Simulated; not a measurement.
**PNH (quartet): PBE, BLYP, r2SCAN, B97M-V, PBE0, B3LYP over vertical spin and charge gaps, def2-QZVPP**

How well do these functionals follow the top wave-function level for PNH (quartet) over vertical spin and charge gaps?

The runs use an electronic-structure code, Gaussian basis; def2-QZVPP, all electrons in the functionals.

The runs, in order: PBE, BLYP, r2SCAN, B97M-V, PBE0, B3LYP, at charge 0, quartet; charge 0, doublet; charge 0, sextet; charge 1, triplet; charge 1, quintet.

### 1 The geometry

The geometry is a PBE0/def2-TZVP stationary point (not a proven minimum).

3 atoms, charge 0, spin multiplicity 4.

Atoms are counted from 1 here; the program's logs count them from 0.

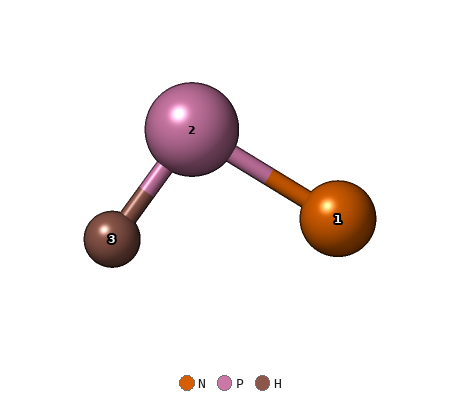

The geometry (nitrogen orange, phosphorus pink, hydrogen brown); atoms are numbered from 1 in the order of the file.

No dispersion term is added; B97M-V holds VV10 nonlocal correlation. B3LYP takes the VWN-RPA correlation.

The geometry shown and the zero of energy belong to the point charge 0, quartet. The yardstick, UCCSD(T), and other wave-function levels (R restricted, U unrestricted, valence and pair active spaces) come from earlier runs.

### 2 PBE, charge 0, quartet

The input, in.yaml:

```yaml
crystal:
  periodic: [false, false, false]
  atoms:
    - {symbol: N, position_ang: [0.000000, 0.052135, 1.255614]}
    - {symbol: P, position_ang: [0.000000, -0.067361, -0.543360]}
    - {symbol: H, position_ang: [0.000000, 1.345503, -0.751144]}
basis:
  gaussian: {orbitals: "def2-QZVPP.json"}
magnetization: {spin_polarized: true, initial_magnetization: 3}
hamiltonian: {xc: {name: PBE}}
output: {orbitals: {seedname: orbitals}}
```

Command:

```console
> dft run in.yaml --threads 1 --pin off --events-out ev --progress --plain --max-ram 2393MiB
```

Standard output, shortened:

```text
Functional definition: PBE
  name "PBE"
  cite "Perdew, Burke & Ernzerhof, Phys. Rev. Lett. 77, 3865 (1996) doi:10.1103/PhysRevLett.77.3865"
  parent pbe
[...]
579 factors; their error is unknown
[...]
mean field -10785.24554991 eV, -396.3504634573 hartree, gradient 1.8e-5 eV, S^2 3.760405; 4 other end points of the search recorded, 0 dependent functions left out
reference -10785.24558514 eV, -396.3504647520 hartree; 13, 10 occupied and 144, 147 virtual orbitals, 579 factors
Total energy: -10785.24558514 eV, -396.3504647520 hartree
```

Run time: 6 s. Hardware: 1 thread of Arm Neoverse V1, shared host.

From the report: ⟨S²⟩ of the determinant 3.760 (pure quartet: 3.75).

### 3 PBE, charge 0, doublet

Edit in.yaml of step 2 so:

```diff
@@ -8,3 +8,3 @@
   gaussian: {orbitals: "def2-QZVPP.json"}
-magnetization: {spin_polarized: true, initial_magnetization: 3}
+magnetization: {spin_polarized: true, initial_magnetization: 1}
 hamiltonian: {xc: {name: PBE}}
```

Launched as before.

Standard output, shortened:

```text
Functional definition: PBE
  name "PBE"
  cite "Perdew, Burke & Ernzerhof, Phys. Rev. Lett. 77, 3865 (1996) doi:10.1103/PhysRevLett.77.3865"
  parent pbe
[...]
579 factors; their error is unknown
[...]
mean field -10787.03596585 eV, -396.4162600295 hartree, gradient 4.7e-5 eV, S^2 0.819961; 2 other end points of the search recorded, 0 dependent functions left out
reference -10787.03599793 eV, -396.4162612084 hartree; 12, 11 occupied and 145, 146 virtual orbitals, 579 factors
Total energy: -10787.03599793 eV, -396.4162612084 hartree
```

Run time: 3.5 s. Hardware: 1 thread of Arm Neoverse V1, shared host.

From the report: ⟨S²⟩ of the determinant 0.820 (pure doublet: 0.75).

From charge 0, quartet: -1.790 eV.

### 4 PBE, charge 0, sextet

Edit in.yaml of step 3 so:

```diff
@@ -8,3 +8,3 @@
   gaussian: {orbitals: "def2-QZVPP.json"}
-magnetization: {spin_polarized: true, initial_magnetization: 1}
+magnetization: {spin_polarized: true, initial_magnetization: 5}
 hamiltonian: {xc: {name: PBE}}
```

Launched as before.

Standard output, shortened:

```text
Functional definition: PBE
  name "PBE"
  cite "Perdew, Burke & Ernzerhof, Phys. Rev. Lett. 77, 3865 (1996) doi:10.1103/PhysRevLett.77.3865"
  parent pbe
[...]
579 factors; their error is unknown
[...]
mean field -10780.03304420 eV, -396.1589074057 hartree, gradient 3.6e-5 eV, S^2 8.756155; 0 other end points of the search recorded, 0 dependent functions left out
reference -10780.03308067 eV, -396.1589087458 hartree; 14, 9 occupied and 143, 148 virtual orbitals, 579 factors
Total energy: -10780.03308067 eV, -396.1589087458 hartree
```

Run time: 2.7 s. Hardware: 1 thread of Arm Neoverse V1, shared host.

From the report: ⟨S²⟩ of the determinant 8.756 (pure sextet: 8.75).

From charge 0, quartet: +5.213 eV.

### 5 PBE, charge 1, triplet

Edit in.yaml of step 4 so:

```diff
@@ -8,3 +8,4 @@
   gaussian: {orbitals: "def2-QZVPP.json"}
-magnetization: {spin_polarized: true, initial_magnetization: 5}
+total_charge: 1
+magnetization: {spin_polarized: true, initial_magnetization: 2}
 hamiltonian: {xc: {name: PBE}}
```

The command is unchanged.

Standard output, shortened:

```text
Functional definition: PBE
  name "PBE"
  cite "Perdew, Burke & Ernzerhof, Phys. Rev. Lett. 77, 3865 (1996) doi:10.1103/PhysRevLett.77.3865"
  parent pbe
[...]
579 factors; their error is unknown
[...]
mean field -10776.07584241 eV, -396.0134829221 hartree, gradient 5.4e-6 eV, S^2 2.005274; 11 other end points of the search recorded, 0 dependent functions left out
reference -10776.07587467 eV, -396.0134841074 hartree; 12, 10 occupied and 145, 147 virtual orbitals, 579 factors
Total energy: -10776.07587467 eV, -396.0134841074 hartree
```

It took 18 s on 1 thread of Arm Neoverse V1, shared host; peak memory 0.26 GiB.

From the report: ⟨S²⟩ of the determinant 2.005 (pure triplet: 2.00).

From charge 0, quartet: +9.170 eV.

### 6 PBE, charge 1, quintet

Edit in.yaml of step 5 so:

```diff
@@ -9,3 +9,3 @@
 total_charge: 1
-magnetization: {spin_polarized: true, initial_magnetization: 2}
+magnetization: {spin_polarized: true, initial_magnetization: 4}
 hamiltonian: {xc: {name: PBE}}
```

Same command.

Standard output, shortened:

```text
Functional definition: PBE
  name "PBE"
  cite "Perdew, Burke & Ernzerhof, Phys. Rev. Lett. 77, 3865 (1996) doi:10.1103/PhysRevLett.77.3865"
  parent pbe
[...]
579 factors; their error is unknown
[...]
mean field -10774.28944477 eV, -395.9478340196 hartree, gradient 5.0e-5 eV, S^2 6.007847; 0 other end points of the search recorded, 0 dependent functions left out
reference -10774.28948098 eV, -395.9478353503 hartree; 13, 9 occupied and 144, 148 virtual orbitals, 579 factors
Total energy: -10774.28948098 eV, -395.9478353503 hartree
```

Run time: 2.6 s. Hardware: 1 thread of Arm Neoverse V1, shared host.

From the report: ⟨S²⟩ of the determinant 6.008 (pure quintet: 6.00).

From charge 0, quartet: +10.956 eV.

### 7 BLYP, charge 0, quartet

Edit in.yaml of step 6 so:

```diff
@@ -8,5 +8,3 @@
   gaussian: {orbitals: "def2-QZVPP.json"}
-total_charge: 1
-magnetization: {spin_polarized: true, initial_magnetization: 4}
-hamiltonian: {xc: {name: PBE}}
-output: {orbitals: {seedname: orbitals}}
+magnetization: {spin_polarized: true, initial_magnetization: 3}
+hamiltonian: {xc: {name: BLYP}}
```

The command is unchanged.

Standard output, shortened:

```text
Functional definition: BLYP
  name "BLYP"
  cite "Becke, Phys. Rev. A 38, 3098 (1988) doi:10.1103/PhysRevA.38.3098"
  cite "Lee, Yang & Parr, Phys. Rev. B 37, 785 (1988) doi:10.1103/PhysRevB.37.785"
[...]
579 factors; their error is unknown
[...]
mean field -10791.15180033 eV, -396.5675141566 hartree, gradient 1.6e-5 eV, S^2 3.759374; 4 other end points of the search recorded, 0 dependent functions left out
reference -10791.15207118 eV, -396.5675241102 hartree; 13, 10 occupied and 144, 147 virtual orbitals, 579 factors
Total energy: -10791.15207118 eV, -396.5675241102 hartree
```

It took 5.5 s on 1 thread of Arm Neoverse V1, shared host.

From the report: ⟨S²⟩ of the determinant 3.759 (pure quartet: 3.75).

### 8 BLYP, charge 0, doublet

Edit in.yaml of step 7 so:

```diff
@@ -8,3 +8,3 @@
   gaussian: {orbitals: "def2-QZVPP.json"}
-magnetization: {spin_polarized: true, initial_magnetization: 3}
+magnetization: {spin_polarized: true, initial_magnetization: 1}
 hamiltonian: {xc: {name: BLYP}}
```

Same command.

Standard output, shortened:

```text
Functional definition: BLYP
  name "BLYP"
  cite "Becke, Phys. Rev. A 38, 3098 (1988) doi:10.1103/PhysRevA.38.3098"
  cite "Lee, Yang & Parr, Phys. Rev. B 37, 785 (1988) doi:10.1103/PhysRevB.37.785"
[...]
579 factors; their error is unknown
[...]
mean field -10793.02874515 eV, -396.6364906065 hartree, gradient 3.2e-5 eV, S^2 0.804802; 2 other end points of the search recorded, 0 dependent functions left out
reference -10793.02900601 eV, -396.6365001932 hartree; 12, 11 occupied and 145, 146 virtual orbitals, 579 factors
Total energy: -10793.02900601 eV, -396.6365001932 hartree
```

Run time: 3.6 s. Hardware: 1 thread of Arm Neoverse V1, shared host.

From the report: ⟨S²⟩ of the determinant 0.805 (pure doublet: 0.75).

From charge 0, quartet: -1.877 eV.

### 9 BLYP, charge 0, sextet

Edit in.yaml of step 8 so:

```diff
@@ -8,3 +8,3 @@
   gaussian: {orbitals: "def2-QZVPP.json"}
-magnetization: {spin_polarized: true, initial_magnetization: 1}
+magnetization: {spin_polarized: true, initial_magnetization: 5}
 hamiltonian: {xc: {name: BLYP}}
```

Launched as before.

Standard output, shortened:

```text
Functional definition: BLYP
  name "BLYP"
  cite "Becke, Phys. Rev. A 38, 3098 (1988) doi:10.1103/PhysRevA.38.3098"
  cite "Lee, Yang & Parr, Phys. Rev. B 37, 785 (1988) doi:10.1103/PhysRevB.37.785"
[...]
579 factors; their error is unknown
[...]
mean field -10785.75443189 eV, -396.3691645251 hartree, gradient 4.0e-5 eV, S^2 8.755592; 1 other end points of the search recorded, 0 dependent functions left out
reference -10785.75470415 eV, -396.3691745305 hartree; 14, 9 occupied and 143, 148 virtual orbitals, 579 factors
Total energy: -10785.75470415 eV, -396.3691745305 hartree
```

Wall time 3.9 s (1 thread of Arm Neoverse V1, shared host).

From the report: ⟨S²⟩ of the determinant 8.756 (pure sextet: 8.75).

From charge 0, quartet: +5.397 eV.

### 10 BLYP, charge 1, triplet

Edit in.yaml of step 9 so:

```diff
@@ -8,3 +8,4 @@
   gaussian: {orbitals: "def2-QZVPP.json"}
-magnetization: {spin_polarized: true, initial_magnetization: 5}
+total_charge: 1
+magnetization: {spin_polarized: true, initial_magnetization: 2}
 hamiltonian: {xc: {name: BLYP}}
```

Launched as before.

Standard output, shortened:

```text
Functional definition: BLYP
  name "BLYP"
  cite "Becke, Phys. Rev. A 38, 3098 (1988) doi:10.1103/PhysRevA.38.3098"
  cite "Lee, Yang & Parr, Phys. Rev. B 37, 785 (1988) doi:10.1103/PhysRevB.37.785"
[...]
579 factors; their error is unknown
[...]
mean field -10782.20312074 eV, -396.2386562476 hartree, gradient 8.4e-6 eV, S^2 2.005124; 11 other end points of the search recorded, 0 dependent functions left out
reference -10782.20336983 eV, -396.2386654014 hartree; 12, 10 occupied and 145, 147 virtual orbitals, 579 factors
Total energy: -10782.20336983 eV, -396.2386654014 hartree
```

Run time: 18 s. Hardware: 1 thread of Arm Neoverse V1, shared host; peak memory 0.26 GiB.

From the report: ⟨S²⟩ of the determinant 2.005 (pure triplet: 2.00).

From charge 0, quartet: +8.949 eV.

### 11 BLYP, charge 1, quintet

Edit in.yaml of step 10 so:

```diff
@@ -9,3 +9,3 @@
 total_charge: 1
-magnetization: {spin_polarized: true, initial_magnetization: 2}
+magnetization: {spin_polarized: true, initial_magnetization: 4}
 hamiltonian: {xc: {name: BLYP}}
```

Same command.

Standard output, shortened:

```text
Functional definition: BLYP
  name "BLYP"
  cite "Becke, Phys. Rev. A 38, 3098 (1988) doi:10.1103/PhysRevA.38.3098"
  cite "Lee, Yang & Parr, Phys. Rev. B 37, 785 (1988) doi:10.1103/PhysRevB.37.785"
[...]
579 factors; their error is unknown
[...]
mean field -10780.25589459 eV, -396.1670970062 hartree, gradient 3.4e-5 eV, S^2 6.007386; 0 other end points of the search recorded, 0 dependent functions left out
reference -10780.25614936 eV, -396.1671063690 hartree; 13, 9 occupied and 144, 148 virtual orbitals, 579 factors
Total energy: -10780.25614936 eV, -396.1671063690 hartree
```

Wall time 2.8 s (1 thread of Arm Neoverse V1, shared host).

From the report: ⟨S²⟩ of the determinant 6.007 (pure quintet: 6.00).

From charge 0, quartet: +10.896 eV.

### 12 r2SCAN, charge 0, quartet

Edit in.yaml of step 11 so:

```diff
@@ -8,4 +8,3 @@
   gaussian: {orbitals: "def2-QZVPP.json"}
-total_charge: 1
-magnetization: {spin_polarized: true, initial_magnetization: 4}
-hamiltonian: {xc: {name: BLYP}}
+magnetization: {spin_polarized: true, initial_magnetization: 3}
+hamiltonian: {xc: {name: r2SCAN}}
```

Same command.

Standard output, shortened:

```text
Functional definition: r2SCAN
  name "r2SCAN"
  cite "Furness, Kaplan, Ning, Perdew & Sun, J. Phys. Chem. Lett. 11, 8208 (2020) doi:10.1021/acs.jpclett.0c02405"
  cite "Furness, Kaplan, Ning, Perdew & Sun, J. Phys. Chem. Lett. 11, 9248 (2020) doi:10.1021/acs.jpclett.0c03077"
  parent r2scan
[...]
579 factors; their error is unknown
[...]
mean field -10789.88873914 eV, -396.5210975143 hartree, gradient 3.4e-5 eV, S^2 3.773204; 4 other end points of the search recorded, 0 dependent functions left out
reference -10789.88875140 eV, -396.5210979645 hartree; 13, 10 occupied and 144, 147 virtual orbitals, 579 factors
Total energy: -10789.88875140 eV, -396.5210979645 hartree
```

Wall time 13 s (1 thread of Arm Neoverse V1, shared host); peak memory 0.25 GiB.

From the report: ⟨S²⟩ of the determinant 3.773 (pure quartet: 3.75).

### 13 r2SCAN, charge 0, doublet

Edit in.yaml of step 12 so:

```diff
@@ -8,3 +8,3 @@
   gaussian: {orbitals: "def2-QZVPP.json"}
-magnetization: {spin_polarized: true, initial_magnetization: 3}
+magnetization: {spin_polarized: true, initial_magnetization: 1}
 hamiltonian: {xc: {name: r2SCAN}}
```

The command is unchanged.

Standard output, shortened:

```text
Functional definition: r2SCAN
  name "r2SCAN"
  cite "Furness, Kaplan, Ning, Perdew & Sun, J. Phys. Chem. Lett. 11, 8208 (2020) doi:10.1021/acs.jpclett.0c02405"
  cite "Furness, Kaplan, Ning, Perdew & Sun, J. Phys. Chem. Lett. 11, 9248 (2020) doi:10.1021/acs.jpclett.0c03077"
  parent r2scan
[...]
579 factors; their error is unknown
[...]
mean field -10791.38613381 eV, -396.5761257532 hartree, gradient 1.4e-5 eV, S^2 1.024021; 2 other end points of the search recorded, 0 dependent functions left out
reference -10791.38614562 eV, -396.5761261875 hartree; 12, 11 occupied and 145, 146 virtual orbitals, 579 factors
Total energy: -10791.38614562 eV, -396.5761261875 hartree
```

Wall time 8 s (1 thread of Arm Neoverse V1, shared host); peak memory 0.25 GiB.

From the report: ⟨S²⟩ of the determinant 1.024 (pure doublet: 0.75).

From charge 0, quartet: -1.497 eV.

### 14 r2SCAN, charge 0, sextet

Edit in.yaml of step 13 so:

```diff
@@ -8,3 +8,3 @@
   gaussian: {orbitals: "def2-QZVPP.json"}
-magnetization: {spin_polarized: true, initial_magnetization: 1}
+magnetization: {spin_polarized: true, initial_magnetization: 5}
 hamiltonian: {xc: {name: r2SCAN}}
```

Same command.

Standard output, shortened:

```text
Functional definition: r2SCAN
  name "r2SCAN"
  cite "Furness, Kaplan, Ning, Perdew & Sun, J. Phys. Chem. Lett. 11, 8208 (2020) doi:10.1021/acs.jpclett.0c02405"
  cite "Furness, Kaplan, Ning, Perdew & Sun, J. Phys. Chem. Lett. 11, 9248 (2020) doi:10.1021/acs.jpclett.0c03077"
  parent r2scan
[...]
579 factors; their error is unknown
[...]
mean field -10784.75619780 eV, -396.3324800988 hartree, gradient 7.6e-5 eV, S^2 8.762809; 0 other end points of the search recorded, 0 dependent functions left out
reference -10784.75621067 eV, -396.3324805716 hartree; 14, 9 occupied and 143, 148 virtual orbitals, 579 factors
Total energy: -10784.75621067 eV, -396.3324805716 hartree
```

It took 6 s on 1 thread of Arm Neoverse V1, shared host.

From the report: ⟨S²⟩ of the determinant 8.763 (pure sextet: 8.75).

From charge 0, quartet: +5.133 eV.

### 15 r2SCAN, charge 1, triplet

Edit in.yaml of step 14 so:

```diff
@@ -8,3 +8,4 @@
   gaussian: {orbitals: "def2-QZVPP.json"}
-magnetization: {spin_polarized: true, initial_magnetization: 5}
+total_charge: 1
+magnetization: {spin_polarized: true, initial_magnetization: 2}
 hamiltonian: {xc: {name: r2SCAN}}
```

Launched as before.

Standard output, shortened:

```text
Functional definition: r2SCAN
  name "r2SCAN"
  cite "Furness, Kaplan, Ning, Perdew & Sun, J. Phys. Chem. Lett. 11, 8208 (2020) doi:10.1021/acs.jpclett.0c02405"
  cite "Furness, Kaplan, Ning, Perdew & Sun, J. Phys. Chem. Lett. 11, 9248 (2020) doi:10.1021/acs.jpclett.0c03077"
  parent r2scan
[...]
579 factors; their error is unknown
[...]
mean field -10780.44102187 eV, -396.1739003082 hartree, gradient 1.1e-5 eV, S^2 2.071613; 13 other end points of the search recorded, 0 dependent functions left out
reference -10780.44103358 eV, -396.1739007386 hartree; 12, 10 occupied and 145, 147 virtual orbitals, 579 factors
Total energy: -10780.44103358 eV, -396.1739007386 hartree
```

Wall time 45 s (1 thread of Arm Neoverse V1, shared host); peak memory 0.32 GiB.

From the report: ⟨S²⟩ of the determinant 2.072 (pure triplet: 2.00).

From charge 0, quartet: +9.448 eV.

### 16 r2SCAN, charge 1, quintet

Edit in.yaml of step 15 so:

```diff
@@ -9,3 +9,3 @@
 total_charge: 1
-magnetization: {spin_polarized: true, initial_magnetization: 2}
+magnetization: {spin_polarized: true, initial_magnetization: 4}
 hamiltonian: {xc: {name: r2SCAN}}
```

The command is unchanged.

Standard output, shortened:

```text
Functional definition: r2SCAN
  name "r2SCAN"
  cite "Furness, Kaplan, Ning, Perdew & Sun, J. Phys. Chem. Lett. 11, 8208 (2020) doi:10.1021/acs.jpclett.0c02405"
  cite "Furness, Kaplan, Ning, Perdew & Sun, J. Phys. Chem. Lett. 11, 9248 (2020) doi:10.1021/acs.jpclett.0c03077"
  parent r2scan
[...]
579 factors; their error is unknown
[...]
mean field -10778.99688219 eV, -396.1208291540 hartree, gradient 7.0e-5 eV, S^2 6.019279; 0 other end points of the search recorded, 0 dependent functions left out
reference -10778.99689480 eV, -396.1208296176 hartree; 13, 9 occupied and 144, 148 virtual orbitals, 579 factors
Total energy: -10778.99689480 eV, -396.1208296176 hartree
```

Wall time 5.5 s (1 thread of Arm Neoverse V1, shared host).

From the report: ⟨S²⟩ of the determinant 6.019 (pure quintet: 6.00).

From charge 0, quartet: +10.892 eV.

### 17 B97M-V, charge 0, quartet

Edit in.yaml of step 16 so:

```diff
@@ -8,4 +8,3 @@
   gaussian: {orbitals: "def2-QZVPP.json"}
-total_charge: 1
-magnetization: {spin_polarized: true, initial_magnetization: 4}
-hamiltonian: {xc: {name: r2SCAN}}
+magnetization: {spin_polarized: true, initial_magnetization: 3}
+hamiltonian: {xc: {name: B97M-V}}
```

Launched as before.

Standard output, shortened:

```text
Functional definition: B97M-V
  name "B97M-V"
  cite "Mardirossian & Head-Gordon, J. Chem. Phys. 142, 074111 (2015) doi:10.1063/1.4907719"
  cite "Becke, J. Chem. Phys. 107, 8554 (1997) doi:10.1063/1.475007"
  cite "Vydrov & Van Voorhis, J. Chem. Phys. 133, 244103 (2010) doi:10.1063/1.3521275"
  # Of w^i u^j: cxij and so on, Table III.
[...]
  gx(w, u) = cx00 + cx01*u + cx02*u^2 + (cx10 + cx11*u)*w
[...]
  gos(w, u) = cos00 + cos01*u + cos03*u^3 + cos10*w + cos32*w^3*u^2
[...]
      + integral(e_c_pw_mod_opposite_spin*gos(b97_w_opposite, b97_u_opposite)) + vv10(b, c)
579 factors; their error is unknown
[...]
mean field -10788.54933410 eV, -396.4718752867 hartree, gradient 1.6e-5 eV, S^2 3.767193; 4 other end points of the search recorded, 0 dependent functions left out
reference -10788.54938259 eV, -396.4718770689 hartree; 13, 10 occupied and 144, 147 virtual orbitals, 579 factors
Total energy: -10788.54938259 eV, -396.4718770689 hartree
```

Wall time 21 s (1 thread of Arm Neoverse V1, shared host); peak memory 0.29 GiB.

From the report: ⟨S²⟩ of the determinant 3.767 (pure quartet: 3.75).

### 18 B97M-V, charge 0, doublet

Edit in.yaml of step 17 so:

```diff
@@ -8,3 +8,3 @@
   gaussian: {orbitals: "def2-QZVPP.json"}
-magnetization: {spin_polarized: true, initial_magnetization: 3}
+magnetization: {spin_polarized: true, initial_magnetization: 1}
 hamiltonian: {xc: {name: B97M-V}}
```

Same command.

Standard output, shortened:

```text
Functional definition: B97M-V
  name "B97M-V"
  cite "Mardirossian & Head-Gordon, J. Chem. Phys. 142, 074111 (2015) doi:10.1063/1.4907719"
  cite "Becke, J. Chem. Phys. 107, 8554 (1997) doi:10.1063/1.475007"
  cite "Vydrov & Van Voorhis, J. Chem. Phys. 133, 244103 (2010) doi:10.1063/1.3521275"
  # Of w^i u^j: cxij and so on, Table III.
[...]
  gx(w, u) = cx00 + cx01*u + cx02*u^2 + (cx10 + cx11*u)*w
[...]
  gos(w, u) = cos00 + cos01*u + cos03*u^3 + cos10*w + cos32*w^3*u^2
[...]
      + integral(e_c_pw_mod_opposite_spin*gos(b97_w_opposite, b97_u_opposite)) + vv10(b, c)
579 factors; their error is unknown
[...]
mean field -10790.13038133 eV, -396.5299777009 hartree, gradient 4.5e-5 eV, S^2 0.973052; 2 other end points of the search recorded, 0 dependent functions left out
reference -10790.13042804 eV, -396.5299794174 hartree; 12, 11 occupied and 145, 146 virtual orbitals, 579 factors
Total energy: -10790.13042804 eV, -396.5299794174 hartree
```

Run time: 12 s. Hardware: 1 thread of Arm Neoverse V1, shared host; peak memory 0.27 GiB.

From the report: ⟨S²⟩ of the determinant 0.973 (pure doublet: 0.75).

From charge 0, quartet: -1.581 eV.

### 19 B97M-V, charge 0, sextet

Edit in.yaml of step 18 so:

```diff
@@ -8,3 +8,3 @@
   gaussian: {orbitals: "def2-QZVPP.json"}
-magnetization: {spin_polarized: true, initial_magnetization: 1}
+magnetization: {spin_polarized: true, initial_magnetization: 5}
 hamiltonian: {xc: {name: B97M-V}}
```

Launched as before.

Standard output, shortened:

```text
Functional definition: B97M-V
  name "B97M-V"
  cite "Mardirossian & Head-Gordon, J. Chem. Phys. 142, 074111 (2015) doi:10.1063/1.4907719"
  cite "Becke, J. Chem. Phys. 107, 8554 (1997) doi:10.1063/1.475007"
  cite "Vydrov & Van Voorhis, J. Chem. Phys. 133, 244103 (2010) doi:10.1063/1.3521275"
  # Of w^i u^j: cxij and so on, Table III.
[...]
  gx(w, u) = cx00 + cx01*u + cx02*u^2 + (cx10 + cx11*u)*w
[...]
  gos(w, u) = cos00 + cos01*u + cos03*u^3 + cos10*w + cos32*w^3*u^2
[...]
      + integral(e_c_pw_mod_opposite_spin*gos(b97_w_opposite, b97_u_opposite)) + vv10(b, c)
579 factors; their error is unknown
[...]
mean field -10783.34819336 eV, -396.2807368901 hartree, gradient 5.9e-5 eV, S^2 8.762787; 0 other end points of the search recorded, 0 dependent functions left out
reference -10783.34824291 eV, -396.2807387111 hartree; 14, 9 occupied and 143, 148 virtual orbitals, 579 factors
Total energy: -10783.34824291 eV, -396.2807387111 hartree
```

It took 10 s on 1 thread of Arm Neoverse V1, shared host; peak memory 0.27 GiB.

From the report: ⟨S²⟩ of the determinant 8.763 (pure sextet: 8.75).

From charge 0, quartet: +5.201 eV.

(Part 1 of 2 ends here.)
